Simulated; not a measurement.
**The substitutional impurity Mg_Th in ThCl4 (I4_1/amd) at charge −1**

Wanted: the geometry of Mg_Th at charge −1 in ThCl4 (I4_1/amd), and the states that it brings. We take a cell of 80 host atoms with 1 Th taken out and 1 Mg put in.

Main program and level: unnamed code; plane-wave PAW DFT, PBEsol; relaxation and single points of a defect supercell at fixed charge in a uniform background.

### Step 1. The structure

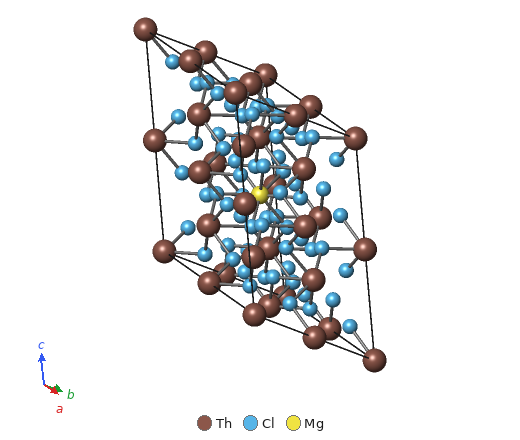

The cell as given, slightly off an axis (thorium brown, chlorine blue, magnesium yellow). Bonds to atoms that aren't drawn are left out. Some periodic images of atoms are drawn too.

The cell holds 80 atoms: 15 Th, 64 Cl and 1 Mg. Cell: a = 14.105 Å, b = 14.105 Å, c = 14.105 Å, α = 106.4°, β = 106.4°, γ = 115.8°. It derives from ThCl4 (space group I4_1/amd). Nearest the centre at fractional (0.500, 0.500, 0.500): Mg72 at 0.00 Å, Cl75 at 2.71 Å, Cl9 at 2.71 Å, Cl48 at 2.71 Å, Cl53 at 2.71 Å, Cl10 at 2.89 Å, Cl76 at 2.89 Å, Cl14 at 2.89 Å. The cell carries charge −1.

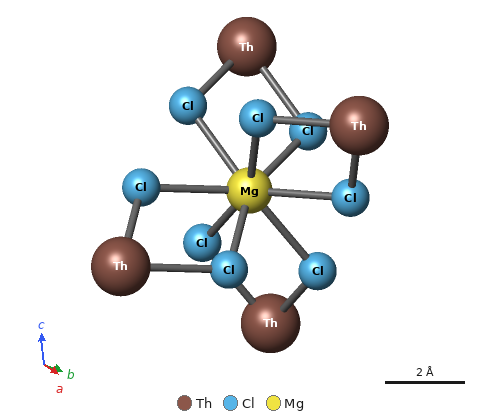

The atoms within 5 Å of the centre.

As a file:

```xyz
80
Lattice="-8.4479 8.4479 7.4973 8.4479 -8.4479 7.4973 8.4479 8.4479 -7.4973" Properties=species:S:1:pos:R:3 pbc="T T T"
Th    0.0000    4.2239    1.8743
Th    0.0000    0.0000    0.0000
Cl    4.2239   -1.5671    3.2005
Cl    1.5671    0.0000    5.0748
Cl    2.6568    0.0000    0.5482
Cl    0.0000    1.5671    2.4225
Cl    4.2239    2.6568   -1.3261
Cl    5.7911    0.0000    0.5482
Cl    4.2239    1.5671    3.2005
Cl    2.6568    4.2239    1.3261
Th    4.2239    8.4479   -1.8743
Th    4.2239    4.2239   -3.7487
Cl    8.4479    2.6568   -0.5482
Cl    5.7911    4.2239    1.3261
Cl    6.8807    4.2239   -3.2005
Cl    4.2239    5.7911   -1.3261
Cl    8.4479    6.8807   -5.0748
Cl   10.0150    4.2239   -3.2005
Cl    8.4479    5.7911   -0.5482
Cl    6.8807    8.4479   -2.4225
Th    4.2239    0.0000    5.6230
Th    4.2239   -4.2239    3.7487
Cl    8.4479   -5.7911    6.9491
Cl    5.7911   -4.2239    8.8235
Cl    6.8807   -4.2239    4.2969
Cl    4.2239   -2.6568    6.1712
Cl    8.4479   -1.5671    2.4225
Cl   10.0150   -4.2239    4.2969
Cl    8.4479   -2.6568    6.9491
Cl    6.8807    0.0000    5.0748
Th    8.4479    4.2239    1.8743
Th    8.4479    0.0000    0.0000
Cl   12.6718   -1.5671    3.2005
Cl   10.0150    0.0000    5.0748
Cl   11.1046    0.0000    0.5482
Cl    8.4479    1.5671    2.4225
Cl   12.6718    2.6568   -1.3261
Cl   14.2389    0.0000    0.5482
Cl   12.6718    1.5671    3.2005
Cl   11.1046    4.2239    1.3261
Th   -4.2239    8.4479    5.6230
Th   -4.2239    4.2239    3.7487
Cl    0.0000    2.6568    6.9491
Cl   -2.6568    4.2239    8.8235
Cl   -1.5671    4.2239    4.2969
Cl   -4.2239    5.7911    6.1712
Cl    0.0000    6.8807    2.4225
Cl    1.5671    4.2239    4.2969
Cl    0.0000    5.7911    6.9491
Cl   -1.5671    8.4479    5.0748
Th    0.0000   12.6718    1.8743
Th    0.0000    8.4479    0.0000
Cl    4.2239    6.8807    3.2005
Cl    1.5671    8.4479    5.0748
Cl    2.6568    8.4479    0.5482
Cl    0.0000   10.0150    2.4225
Cl    4.2239   11.1046   -1.3261
Cl    5.7911    8.4479    0.5482
Cl    4.2239   10.0150    3.2005
Cl    2.6568   12.6718    1.3261
Th    0.0000    4.2239    9.3717
Th    0.0000    0.0000    7.4973
Cl    4.2239   -1.5671   10.6978
Cl    1.5671    0.0000   12.5721
Cl    2.6568    0.0000    8.0455
Cl    0.0000    1.5671    9.9199
Cl    4.2239    2.6568    6.1712
Cl    5.7911    0.0000    8.0455
Cl    4.2239    1.5671   10.6978
Cl    2.6568    4.2239    8.8235
Th    4.2239    8.4479    5.6230
Mg    4.2239    4.2239    3.7487
Cl    8.4479    2.6568    6.9491
Cl    5.7911    4.2239    8.8235
Cl    6.8807    4.2239    4.2969
Cl    4.2239    5.7911    6.1712
Cl    8.4479    6.8807    2.4225
Cl   10.0150    4.2239    4.2969
Cl    8.4479    5.7911    6.9491
Cl    6.8807    8.4479    5.0748
```

The host's dielectric constants go in as inputs: (4.05, 4.05, 3.65) for the electrons alone, (11.69, 11.69, 6.61) with the ions, from a response run on this crystal (DFPT, PBEsol) at that run's own cell.

The cell's shortest repeat is 14.1 Å.

The total moment is held at 1 μB.

### Step 2. Relaxation, PBEsol

Each atom starts 0.05 Å or so off its site in a random direction: a symmetric start keeps its symmetry, and would miss off-centre moves and Jahn–Teller distortions. Forces are taken at the zone centre alone. The cell holds 1 electron more than the neutral one, with a uniform background that keeps it neutral on the whole. The electron count is odd, so at least one spin is unpaired; this run locks the moment at 1 μB.

The input, qm1_M1.relax/input.yaml:

```yaml
crystal:
  lattice:
    - [-4.22392626, 4.22392626, 3.74866518]
    - [4.22392626, -4.22392626, 3.74866518]
    - [4.22392626, 4.22392626, -3.74866518]
  atoms:
    - { symbol: Th, position: [0.75, 0.25, 0.5] }
    - { symbol: Th, position: [0.0, 0.0, 0.0] }
    - { symbol: Cl, position: [0.241373, 0.92688, 0.314493] }
    - { symbol: Cl, position: [0.67688, 0.862387, 0.185507] }
    - { symbol: Cl, position: [0.07312, 0.387613, 0.314493] }
    - { symbol: Cl, position: [0.508627, 0.32312, 0.185507] }
    - { symbol: Cl, position: [0.137613, 0.32312, 0.814493] }
    - { symbol: Cl, position: [0.07312, 0.758627, 0.685507] }
    - { symbol: Cl, position: [0.612387, 0.92688, 0.685507] }
    - { symbol: Cl, position: [0.67688, 0.491373, 0.814493] }
  supercell: [2, 2, 2]
  defects: [{ substitution: { at: 71, symbol: Mg } }]
total_charge: -1
basis:
  ecutwfc: 420
  xc_grid: 2
hamiltonian:
  xc: pbesol
  pseudopotentials: { kind: paw, paw: { folder: soft_1 }, xc_functional: pbe }
kpoints:
  mp_grid: { grid: [1, 1, 1] }
magnetization:
  spin_polarized: true
  initial_magnetization: 1
  spin_locking: { lock_magnetization: hard }
scf:
  occupations: { method: fixed }
  max_iter: 60
output:
  forces: true
  charged_corrections:
    epsilon: [4.05, 4.05, 3.65]
    static_epsilon: [11.69, 11.69, 6.61]
    defect_position: [0.5, 0.5, 0.5]
relax:
  f_tol: 0.02
  max_steps: 60
  random_displacement: { amplitude: 0.05, seed: 1330 }
checkpoint:
  write: "../qm1_M1.relax.run"
  compress: false
  write_wavefunctions: true
  write_every: 100000
```

On the command line:

```bash
$ dft run input.yaml --threads 8 --pin off --max-ram 17899MiB --backend cpu --events-out ev --progress --plain --runs-dir out
```

Numbers of over 12 decimals in the logs are rounded to 6 here.

What it wrote:

```text
[... repeated set-up lines and file paths are left out, and long positions are rounded to six places ...]
Engine: dft, x86_64-unknown-linux-gnu
Pseudopotentials: kind: paw
Pseudopotential: Th, paw, valence charge 12, recommended cutoff 420 eV (normal), soft_1/Th.paw
Pseudopotential: Cl, paw, valence charge 7, recommended cutoff 420 eV (normal), soft_1/Cl.paw
Pseudopotential: Mg, paw, valence charge 10, recommended cutoff 420 eV (normal), soft_1/Mg.paw
Functional definition: PBEsol
  exchange = pbesol_x
  correlation = pbesol_c
Crystal: 80 atoms, lattice volume = 2140.224 Å³
Basis set: ecut = 420 eV, 41909 PW (Γ), exchange–correlation on 192×192×192 points (8 copies of the dense FFT grid, shifted against one another)
Bands: 400, of which v1, the nominal top of the filled ones, is band 320 counted from 1 (319 counted from 0)
Symmetry: 1 space group operations
k-points: 1
Non-local potential: Th, projectors of the file, l = 0: 3, l = 1: 2, l = 2: 2, l = 3: 3
Non-local potential: Cl, projectors of the file, l = 0: 2, l = 1: 2, l = 2: 1
Non-local potential: Mg, projectors of the file, l = 0: 3, l = 1: 2, l = 2: 1
PAW form: soft (Blöchl's): semilocal exchange-correlation on the pseudo side does not see the compensation charge
PAW frozen core: Th, regenerated for the run's functional, and the local potential with it (the file was generated under x = pbe(κ = 0.804, μ = 0.219515), c = pbe(β = 0.066725))
PAW frozen core: Cl, regenerated for the run's functional, and the local potential with it (the file was generated under x = pbe(κ = 0.804, μ = 0.219515), c = pbe(β = 0.066725))
PAW frozen core: Mg, regenerated for the run's functional, and the local potential with it (the file was generated under x = pbe(κ = 0.804, μ = 0.219515), c = pbe(β = 0.066725))
PAW one-centre angular grid: Th, 590 points (default); XC on 64 Gauss nodes
PAW one-centre angular grid: Cl, 110 points (default); XC on 64 Gauss nodes
PAW one-centre angular grid: Mg, 110 points (default); XC on 64 Gauss nodes
Initial density: superposition of atomic densities (chi_scale 0.1, normalization cell, long waves kept (reshape's long-wave potential 0.16 eV rms))
Starting moments: Σ|m| = 1 μB on 80 of 80 sites
Initial wavefunctions: pseudopotential atomic-orbital guess
Functional: x = pbesol(κ = 0.804, μ = 0.123457), c = pbesol(β = 0.046)
SCF iter   1: F=—  HF=-265909.879730 eV  |F-HF|=—  |Δ(HF+E_count)|=         —  Δρ=2.13e-2 (↑2.08e-2 ↓2.13e-2)  dr2=1.17e2  dr2_m=7.42e-2  M=1.000 μB ∫|m|=1.052 μB  β_m=0.30  ethr=3.10e-3  ⟨swp⟩=5.0  Hψ=2656  notcnv=0  defer=84
preconditioner: auto → Resta (q_TF=auto, 2.230 Å⁻¹)  ε∞=5.8  [insulator: Δε(μ)=0.012 eV  Ē_g=8.943 eV  n_scr=364 (ndim 8)  ℏωp=19.7 eV  f_vac=0.015  ε∞_Penn≈5.8]
spin=Collinear: Resta preconditioning applied to the charge; magnetization (m = ρ↑ − ρ↓) channel mixes plain (no charge-response kernel on spin).
[...]
SCF iter   8: F=—  HF=-265888.831452 eV  |F-HF|=—  |Δ(HF+E_count)|=   1.14e-1  Δρ=6.31e-3 (↑5.18e-4 ↓6.31e-3)  dr2=2.48e0  dr2_m=1.84e-1  M=1.000 μB ∫|m|=1.162 μB  β_m=0.54  ethr=2.64e-4  ⟨swp⟩=2.5  Hψ=879  notcnv=0  defer=140
SCF iter   9: F=—  HF=-265888.656725 eV  |F-HF|=—  |Δ(HF+E_count)|=   1.75e-1  Δρ=4.66e-3 (↑2.46e-4 ↓4.66e-3)  dr2=1.39e0  dr2_m=1.05e-1  M=1.000 μB ∫|m|=1.121 μB  β_m=0.77  ethr=2.64e-4  ⟨swp⟩=2.5  Hψ=868  notcnv=0  defer=141
SCF iter  10: F=—  HF=-265888.647162 eV  |F-HF|=—  |Δ(HF+E_count)|=   9.56e-3  Δρ=3.13e-3 (↑1.49e-4 ↓3.13e-3)  dr2=6.53e-1  dr2_m=4.85e-2  M=1.000 μB ∫|m|=1.108 μB  β_m=0.89  ethr=2.17e-4  ⟨swp⟩=1.0  Hψ=674  notcnv=0  defer=130
[...]
SCF iter  51: F=-265888.098329 eV  HF=-265888.618241 eV  |F-HF|=5.20e-1  |Δ(HF+E_count)|=   1.08e-3  Δρ=3.20e-3 (↑5.55e-6 ↓3.20e-3)  dr2=6.18e-1  dr2_m=5.01e-2  M=1.000 μB ∫|m|=1.114 μB  β_m=0.02  ethr=3.62e-5  ⟨swp⟩=1.0  Hψ=674  notcnv=0  defer=127
SCF iter  52: F=-265888.285066 eV  HF=-265888.618199 eV  |F-HF|=3.33e-1  |Δ(HF+E_count)|=   4.19e-5  Δρ=2.56e-3 (↑5.68e-6 ↓2.56e-3)  dr2=3.96e-1  dr2_m=3.23e-2  M=1.000 μB ∫|m|=1.104 μB  β_m=0.02  ethr=3.62e-5  ⟨swp⟩=1.0  Hψ=674  notcnv=0  defer=127
SCF iter  53: F=-265888.337557 eV  HF=-265888.618042 eV  |F-HF|=2.80e-1  |Δ(HF+E_count)|=   1.58e-4  Δρ=2.36e-3 (↑5.29e-6 ↓2.36e-3)  dr2=3.34e-1  dr2_m=2.72e-2  M=1.000 μB ∫|m|=1.100 μB  β_m=0.03  ethr=3.62e-5  ⟨swp⟩=1.0  Hψ=674  notcnv=0  defer=127
SCF iter  54: F=-265888.159391 eV  HF=-265888.618249 eV  |F-HF|=4.59e-1  |Δ(HF+E_count)|=   2.08e-4  Δρ=3.00e-3 (↑5.21e-6 ↓3.00e-3)  dr2=5.45e-1  dr2_m=4.42e-2  M=1.000 μB ∫|m|=1.108 μB  β_m=0.02  ethr=3.62e-5  ⟨swp⟩=1.0  Hψ=674  notcnv=0  defer=127
SCF iter  55: F=-265888.252563 eV  HF=-265888.618085 eV  |F-HF|=3.66e-1  |Δ(HF+E_count)|=   1.64e-4  Δρ=2.68e-3 (↑3.94e-6 ↓2.68e-3)  dr2=4.35e-1  dr2_m=3.54e-2  M=1.000 μB ∫|m|=1.107 μB  β_m=0.01  ethr=3.62e-5  ⟨swp⟩=1.0  Hψ=751  notcnv=0  defer=127
SCF iter  56: F=-265888.085313 eV  HF=-265888.618309 eV  |F-HF|=5.33e-1  |Δ(HF+E_count)|=   2.24e-4  Δρ=3.23e-3 (↑5.19e-6 ↓3.23e-3)  dr2=6.33e-1  dr2_m=5.13e-2  M=1.000 μB ∫|m|=1.115 μB  β_m=0.01  ethr=3.62e-5  ⟨swp⟩=1.0  Hψ=674  notcnv=0  defer=127
SCF iter  57: F=-265888.099623 eV  HF=-265888.618186 eV  |F-HF|=5.19e-1  |Δ(HF+E_count)|=   1.23e-4  Δρ=3.19e-3 (↑4.36e-6 ↓3.19e-3)  dr2=6.16e-1  dr2_m=4.99e-2  M=1.000 μB ∫|m|=1.113 μB  β_m=0.01  ethr=3.62e-5  ⟨swp⟩=1.0  Hψ=674  notcnv=0  defer=127
SCF iter  58: F=-265888.146670 eV  HF=-265888.618196 eV  |F-HF|=4.72e-1  |Δ(HF+E_count)|=   1.05e-5  Δρ=3.04e-3 (↑5.89e-6 ↓3.04e-3)  dr2=5.60e-1  dr2_m=4.52e-2  M=1.000 μB ∫|m|=1.108 μB  β_m=0.01  ethr=3.62e-5  ⟨swp⟩=1.0  Hψ=1482  notcnv=0
SCF iter  59: F=-265888.310731 eV  HF=-265888.618199 eV  |F-HF|=3.07e-1  |Δ(HF+E_count)|=   2.98e-6  Δρ=2.46e-3 (↑3.57e-6 ↓2.46e-3)  dr2=3.66e-1  dr2_m=2.97e-2  M=1.000 μB ∫|m|=1.102 μB  β_m=0.01  ethr=3.62e-5  ⟨swp⟩=1.0  Hψ=1482  notcnv=0
SCF iter  60: F=-265888.184416 eV  HF=-265888.618040 eV  |F-HF|=4.34e-1  |Δ(HF+E_count)|=   1.59e-4  Δρ=2.91e-3 (↑4.64e-6 ↓2.91e-3)  dr2=5.15e-1  dr2_m=4.16e-2  M=1.000 μB ∫|m|=1.104 μB  β_m=0.00  ethr=3.62e-5  ⟨swp⟩=1.0  Hψ=1482  notcnv=0
Error: did not converge after 60 iterations: dr2 = 5.15e-1 (threshold 1.00e-5), under the density mixer `msr1`, which `scf.mixing.algorithm: auto` chose by the deck's other keys (a typed `msr1` with `scf.mixing.negative_modes: turned` turns such directions [...]
```

It took 61 s on 8 threads of Intel Xeon Platinum 8559C (Emerald Rapids), shared host; peak memory 4.4 GiB.

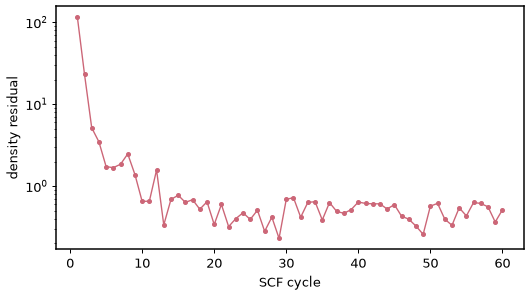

Residual by cycle in this run.

No converged result was reached; the numbers in the log don't describe the system.

After 60 cycles the residual stands at 0.52, against 0.73 at cycle 31 and a least value of 0.23. The cap of 60 cycles in the input ended the loop.

The program's message: “Error: did not converge after 60 iterations: dr2 = 5.15e-1 (threshold 1.00e-5), under the density mixer `msr1`, which `scf.mixing.algorithm: auto` chose by the deck's other keys (a typed `msr1` with ` …”

(Continued in part 2 of 3.)

[Logs are printed without paths, hosts, clocks, repeated set-up lines and the standing remarks that a program may print on its own settings, such as how far it seeks lower states.]

[Hosts, paths, dates, database ids (printed as entryN), source tags and the programs' standing remarks are cut or masked in the printed files.]

[A defect's name tells the site on which it was built; relaxed atoms can leave that site.]

[For some hosts the program warned that the k-mesh of the response run may be too coarse for force constants and the static dielectric constant; such warnings are not shown here.]
